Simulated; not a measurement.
# C2H7BO2Si: one molecule under many settings

How do the results and run time of C2H7BO2Si respond when the settings are drawn wide?

Program: an electronic-structure code, Gaussian basis. Level of theory: the settings change from run to run. These are calculated values, not measurements.

## (1) The geometry

An earlier PBE0-D4 in a triple-zeta def2 set relaxation fixed the geometry.

13 atoms, charge 0, spin multiplicity 1.

Atoms are counted from 1 here; the program's logs count them from 0.

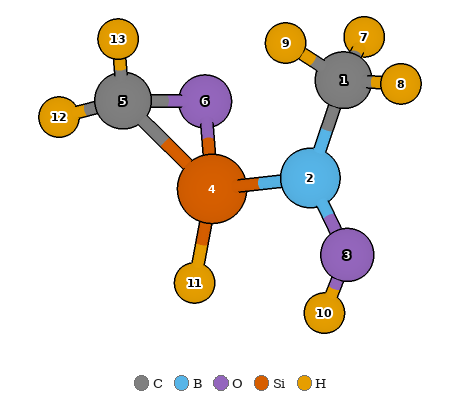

The structure; carbon grey, boron blue, oxygen purple, silicon orange, hydrogen amber; atoms are numbered from 1 in the order of the file.

## (2) B97M-V/6-31++G**

This run has the search for lower states set to full.

in.yaml

```yaml
crystal:
  periodic: [false, false, false]
  atoms:
    - {symbol: C, position_ang: [-0.299063, -1.809080, -0.523315]}
    - {symbol: B, position_ang: [-0.419957, -0.840112, 0.692379]}
    - {symbol: O, position_ang: [-0.716777, -1.353814, 1.913354]}
    - {symbol: Si, position_ang: [-0.106841, 1.148873, 0.442796]}
    - {symbol: C, position_ang: [1.005389, 1.811662, -0.837172]}
    - {symbol: O, position_ang: [-0.427800, 1.790149, -1.076733]}
    - {symbol: H, position_ang: [-0.907213, -1.458873, -1.363693]}
    - {symbol: H, position_ang: [-0.580401, -2.835141, -0.275882]}
    - {symbol: H, position_ang: [0.733005, -1.813257, -0.894256]}
    - {symbol: H, position_ang: [-0.783509, -0.707267, 2.620634]}
    - {symbol: H, position_ang: [-0.458701, 2.054194, 1.575700]}
    - {symbol: H, position_ang: [1.415244, 2.816984, -0.753901]}
    - {symbol: H, position_ang: [1.567127, 1.160879, -1.505111]}
basis:
  gaussian: {orbitals: "6-31++G**"}
hamiltonian: {xc: {name: B97M-V}}
scf: {lower_state_search: full}
```

Launch:

```bash
> dft run in.yaml --threads 4 --pin off --events-out ev --progress --plain --max-ram 10444MiB
```

The program printed (excerpt; [...] marks lines left out):

```text
Functional definition: B97M-V
  name "B97M-V"
  cite "Mardirossian & Head-Gordon, J. Chem. Phys. 142, 074111 (2015) doi:10.1063/1.4907719"
  cite "Becke, J. Chem. Phys. 107, 8554 (1997) doi:10.1063/1.475007"
  cite "Vydrov & Van Voorhis, J. Chem. Phys. 133, 244103 (2010) doi:10.1063/1.3521275"
  # Of w^i u^j: cxij and so on, Table III.
[...]
  gx(w, u) = cx00 + cx01*u + cx02*u^2 + (cx10 + cx11*u)*w
  gss(w, u) = css00 + css02*u^2 + css10*w + (css32*w^3 + css42*w^4)*u^2
  gos(w, u) = cos00 + cos01*u + cos03*u^3 + cos10*w + cos32*w^3*u^2
[...]
      + integral(e_c_pw_mod_opposite_spin*gos(b97_w_opposite, b97_u_opposite)) + vv10(b, c)
1536 factors; their error is unknown
[...]
mean field -14834.05987444 eV, -545.1416454989 hartree, gradient 2.4e-5 eV, S^2 0.000000; 2 other end points of the search recorded, 0 dependent functions left out
reference -14834.06001813 eV, -545.1416507791 hartree; 27, 27 occupied and 133, 133 virtual orbitals, 1536 factors
Total energy: -14834.06001813 eV, -545.1416507791 hartree
```

Run time: 11 s. Hardware: 4 threads of Arm Neoverse V2, shared host.

## (3) PBE-QIDH/def2-SVP

This run has multiplicity 3, high accuracy.

in.yaml, as its differences from that of step 2:

```diff
@@ -17,4 +17,6 @@
 basis:
-  gaussian: {orbitals: "6-31++G**"}
-hamiltonian: {xc: {name: B97M-V}}
-scf: {lower_state_search: full}
+  gaussian: {orbitals: def2-SVP}
+magnetization: {spin_polarized: true, initial_magnetization: 2}
+hamiltonian: {xc: {name: PBE-QIDH}}
+accuracy: high
+output: {forces: true}
```

The command is unchanged.

The program printed (excerpt; [...] marks lines left out):

```text
Functional definition: PBE-QIDH
  name "PBE-QIDH"
  cite "Brémond, Sancho-García, Pérez-Jiménez & Adamo, J. Chem. Phys. 141, 031101 (2014) doi:10.1063/1.4890314"
  cite "Perdew, Burke & Ernzerhof, Phys. Rev. Lett. 77, 3865 (1996) doi:10.1103/PhysRevLett.77.3865"
[...]
2922 factors; integrals over basis functions are off by at most 7.6e-9 eV
[...]
mean field -14799.72686607 eV, -543.8799307129 hartree, gradient 2.9e-8 eV, S^2 2.017024; 2 other end points of the search recorded, 0 dependent functions left out
10 core orbitals not correlated: weight in the atoms' cores, before any rotation towards them, 1.000 or more for the frozen orbitals, at most 0.000 for the correlated occupied ones
reference -14799.72686723 eV, -543.8799307557 hartree; 18, 16 occupied and 95, 97 virtual orbitals, 2922 factors
second order -25.16827375 eV of doubles, -0.00000000 eV of singles
[...]
Atom 3 at    -0.106841     1.148873     0.442796 Å, force    -3.545253    -3.908150     5.053642 eV/Å
Atom 4 at     1.005389     1.811662    -0.837172 Å, force    -0.358427     2.312957    -5.211472 eV/Å
Atom 5 at    -0.427800     1.790149    -1.076733 Å, force     2.868642     0.871920    -0.190845 eV/Å
Atom 6 at    -0.907213    -1.458873    -1.363693 Å, force    -0.112214    -0.076404    -0.078343 eV/Å
Atom 7 at    -0.580401    -2.835141    -0.275882 Å, force    -0.063015    -0.068216     0.069780 eV/Å
Atom 8 at     0.733005    -1.813257    -0.894256 Å, force     0.098862    -0.121881    -0.010616 eV/Å
Atom 9 at    -0.783509    -0.707267     2.620634 Å, force     0.077300    -0.125224    -0.153352 eV/Å
Atom 10 at    -0.458701     2.054194     1.575700 Å, force     0.151303     0.183235    -0.335362 eV/Å
Atom 11 at     1.415244     2.816984    -0.753901 Å, force     0.223901     0.204678     0.399529 eV/Å
Atom 12 at     1.567127     1.160879    -1.505111 Å, force     0.224346    -0.530810     0.355387 eV/Å
Dipole moment:     0.490913     0.510678    -0.103458 e Å
```

Wall time 42 s (4 threads of Arm Neoverse V2, shared host); peak memory 1.1 GiB.

Largest force 7.306 eV/Å, dipole 3.44 D, ⟨S²⟩ 2.017.

## (4) r2SCAN/def2-mTZVPP

This run has charge +1, multiplicity 2, rVV10 dispersion.

in.yaml, as its differences from that of step 3:

```diff
@@ -17,6 +17,6 @@
 basis:
-  gaussian: {orbitals: def2-SVP}
-magnetization: {spin_polarized: true, initial_magnetization: 2}
-hamiltonian: {xc: {name: PBE-QIDH}}
-accuracy: high
+  gaussian: {orbitals: def2-mTZVPP}
+total_charge: 1
+magnetization: {spin_polarized: true, initial_magnetization: 1}
+hamiltonian: {xc: {name: r2SCAN}, dispersion: rvv10}
 output: {forces: true}
```

Same command.

The program printed (excerpt; [...] marks lines left out):

```text
Functional definition: r2SCAN+rVV10
  name "r2SCAN+rVV10"
  cite "Furness, Kaplan, Ning, Perdew & Sun, J. Phys. Chem. Lett. 11, 8208 (2020) doi:10.1021/acs.jpclett.0c02405"
  cite "Furness, Kaplan, Ning, Perdew & Sun, J. Phys. Chem. Lett. 11, 9248 (2020) doi:10.1021/acs.jpclett.0c03077"
  cite "Vydrov & Van Voorhis, J. Chem. Phys. 133, 244103 (2010) doi:10.1063/1.3521275"
  cite "Sabatini, Gorni & de Gironcoli, Phys. Rev. B 87, 041108(R) (2013) doi:10.1103/PhysRevB.87.041108"
  cite "Ning et al., Phys. Rev. B 106, 075422 (2022) doi:10.1103/PhysRevB.106.075422"
  parent "r2scan"
[...]
1494 factors; their error is unknown
[...]
mean field -14823.82253097 eV, -544.7654300653 hartree, gradient 8.9e-6 eV, S^2 0.759977; 4 other end points of the search recorded, 0 dependent functions left out
[...]
Atom 3 at    -0.106841     1.148873     0.442796 Å, force    -1.060679     0.381528     1.105681 eV/Å
Atom 4 at     1.005389     1.811662    -0.837172 Å, force     0.460616     0.566105    -2.162945 eV/Å
Atom 5 at    -0.427800     1.790149    -1.076733 Å, force     0.566560     0.406536     0.789417 eV/Å
Atom 6 at    -0.907213    -1.458873    -1.363693 Å, force    -0.024196    -0.053593    -0.098532 eV/Å
Atom 7 at    -0.580401    -2.835141    -0.275882 Å, force    -0.128391     0.062375     0.324681 eV/Å
Atom 8 at     0.733005    -1.813257    -0.894256 Å, force     0.075231     0.057879     0.005121 eV/Å
Atom 9 at    -0.783509    -0.707267     2.620634 Å, force    -0.089745    -0.027346     0.779140 eV/Å
Atom 10 at    -0.458701     2.054194     1.575700 Å, force    -0.289261    -0.216615    -0.193917 eV/Å
Atom 11 at     1.415244     2.816984    -0.753901 Å, force     0.007575     0.097223     0.075628 eV/Å
Atom 12 at     1.567127     1.160879    -1.505111 Å, force     0.117159    -0.452720     0.324451 eV/Å
Dipole moment:     0.324561     0.172407     0.293612 e Å
```

Run time: 18 s. Hardware: 4 threads of Arm Neoverse V2, shared host.

Largest force 2.872 eV/Å, ⟨S²⟩ 0.760.

## (5) revPBE0/STO-3G

This run has charge +1, multiplicity 2, high accuracy.

in.yaml, as its differences from that of step 4:

```diff
@@ -17,6 +17,7 @@
 basis:
-  gaussian: {orbitals: def2-mTZVPP}
+  gaussian: {orbitals: STO-3G}
 total_charge: 1
 magnetization: {spin_polarized: true, initial_magnetization: 1}
-hamiltonian: {xc: {name: r2SCAN}, dispersion: rvv10}
+hamiltonian: {xc: {name: revPBE0}}
+accuracy: high
 output: {forces: true}
```

The command is unchanged.

The program printed (excerpt; [...] marks lines left out):

```text
Functional definition: revPBE0
  name "revPBE0"
  cite "Zhang & Yang, Phys. Rev. Lett. 80, 890 (1998) doi:10.1103/PhysRevLett.80.890"
  cite "Adamo & Barone, J. Chem. Phys. 110, 6158 (1999) doi:10.1063/1.478522"
  cite "Perdew, Burke & Ernzerhof, Phys. Rev. Lett. 77, 3865 (1996) doi:10.1103/PhysRevLett.77.3865"
[...]
888 factors; integrals over basis functions are off by at most 6.3e-9 eV
[...]
mean field -14644.84111656 eV, -538.1879844039 hartree, gradient 5.1e-8 eV, S^2 0.754210; 2 other end points of the search recorded, 0 dependent functions left out
[...]
reference -14644.84111928 eV, -538.1879845035 hartree; 27, 26 occupied and 14, 15 virtual orbitals, 888 factors
Total energy: -14644.84111928 eV, -538.1879845035 hartree
Atom 0 at    -0.299063    -1.809080    -0.523315 Å, force     0.274873     0.506176    -0.539455 eV/Å
[...]
Atom 3 at    -0.106841     1.148873     0.442796 Å, force     1.022984    -1.215217     4.212577 eV/Å
Atom 4 at     1.005389     1.811662    -0.837172 Å, force     1.644303    -0.568855     1.422112 eV/Å
Atom 5 at    -0.427800     1.790149    -1.076733 Å, force    -2.978029     1.773556    -3.740705 eV/Å
Atom 6 at    -0.907213    -1.458873    -1.363693 Å, force    -0.244872    -0.067931    -0.208064 eV/Å
Atom 7 at    -0.580401    -2.835141    -0.275882 Å, force    -0.109867    -0.179247     0.182878 eV/Å
Atom 8 at     0.733005    -1.813257    -0.894256 Å, force     0.258013    -0.135735    -0.062588 eV/Å
Atom 9 at    -0.783509    -0.707267     2.620634 Å, force    -0.285077     2.032335     2.632682 eV/Å
Atom 10 at    -0.458701     2.054194     1.575700 Å, force    -0.026987    -0.275850    -0.848355 eV/Å
Atom 11 at     1.415244     2.816984    -0.753901 Å, force     0.136566     0.781288    -0.388762 eV/Å
Atom 12 at     1.567127     1.160879    -1.505111 Å, force     0.311684    -0.345988    -0.556842 eV/Å
Dipole moment:     0.133276     0.592813     0.308998 e Å
```

Wall time 3.5 s (4 threads of Arm Neoverse V2, shared host).

Largest force 5.100 eV/Å, ⟨S²⟩ 0.754.

## (6) HF/aug-pcseg-2

Set apart from the defaults: coordinates scaled by 1.12.

in.yaml

```yaml
crystal:
  periodic: [false, false, false]
  atoms:
    - {symbol: C, position_ang: [-0.334951, -2.026170, -0.586113]}
    - {symbol: B, position_ang: [-0.470352, -0.940925, 0.775465]}
    - {symbol: O, position_ang: [-0.802790, -1.516271, 2.142956]}
    - {symbol: Si, position_ang: [-0.119662, 1.286738, 0.495931]}
    - {symbol: C, position_ang: [1.126035, 2.029062, -0.937633]}
    - {symbol: O, position_ang: [-0.479136, 2.004967, -1.205941]}
    - {symbol: H, position_ang: [-1.016079, -1.633938, -1.527336]}
    - {symbol: H, position_ang: [-0.650049, -3.175358, -0.308987]}
    - {symbol: H, position_ang: [0.820965, -2.030848, -1.001567]}
    - {symbol: H, position_ang: [-0.877530, -0.792139, 2.935111]}
    - {symbol: H, position_ang: [-0.513746, 2.300697, 1.764784]}
    - {symbol: H, position_ang: [1.585073, 3.155022, -0.844369]}
    - {symbol: H, position_ang: [1.755182, 1.300185, -1.685725]}
basis:
  gaussian: {orbitals: aug-pcseg-2}
hamiltonian: {xc: {name: HF}}
output: {forces: true}
```

Same command.

The program printed (excerpt; [...] marks lines left out):

```text
Functional definition: HF
  name "HF"
  cite "Fock, Z. Phys. 61, 126 (1930) doi:10.1007/BF01340294"
  parent pbe
[...]
2093 factors; their error is unknown
[...]
mean field -14778.88015244 eV, -543.1138281174 hartree, gradient 2.4e-5 eV, S^2 0.000000; 0 other end points of the search recorded, 0 dependent functions left out
[...]
reference -14778.88015244 eV, -543.1138281174 hartree; 27, 27 occupied and 414, 414 virtual orbitals, 2093 factors
Total energy: -14778.88015244 eV, -543.1138281174 hartree
Atom 0 at    -0.334951    -2.026170    -0.586113 Å, force     0.193741    -0.211902    -0.545753 eV/Å
Atom 1 at    -0.470352    -0.940925     0.775465 Å, force    -0.631232    -1.883757     1.843763 eV/Å
Atom 2 at    -0.802790    -1.516271     2.142956 Å, force     0.773874     5.304207    -0.866526 eV/Å
Atom 3 at    -0.119662     1.286738     0.495931 Å, force     0.576104     2.336095    -3.783585 eV/Å
Atom 4 at     1.126035     2.029062    -0.937633 Å, force    -1.686451    -0.235899     0.249717 eV/Å
Atom 5 at    -0.479136     2.004967    -1.205941 Å, force     3.998262    -1.434715     4.050944 eV/Å
Atom 6 at    -1.016079    -1.633938    -1.527336 Å, force     1.908433    -1.100165     2.805968 eV/Å
Atom 7 at    -0.650049    -3.175358    -0.308987 Å, force     0.911341     3.411401    -0.759160 eV/Å
Atom 8 at     0.820965    -2.030848    -1.001567 Å, force    -3.280611     0.022944     1.278109 eV/Å
Atom 9 at    -0.877530    -0.792139     2.935111 Å, force     0.415041    -3.414834    -4.078573 eV/Å
Atom 10 at    -0.513746     2.300697     1.764784 Å, force     0.555403    -1.627882    -1.997646 eV/Å
Atom 11 at     1.585073     3.155022    -0.844369 Å, force    -1.605882    -3.422633    -0.388936 eV/Å
Atom 12 at     1.755182     1.300185    -1.685725 Å, force    -2.128024     2.257140     2.191678 eV/Å
Dipole moment:     0.243152    -0.158918     0.514881 e Å
```

It took 15 s on 4 threads of Arm Neoverse V2, shared host; peak memory 2.4 GiB.

Largest force 5.870 eV/Å, dipole 2.84 D.

[end of part 1 of 2]
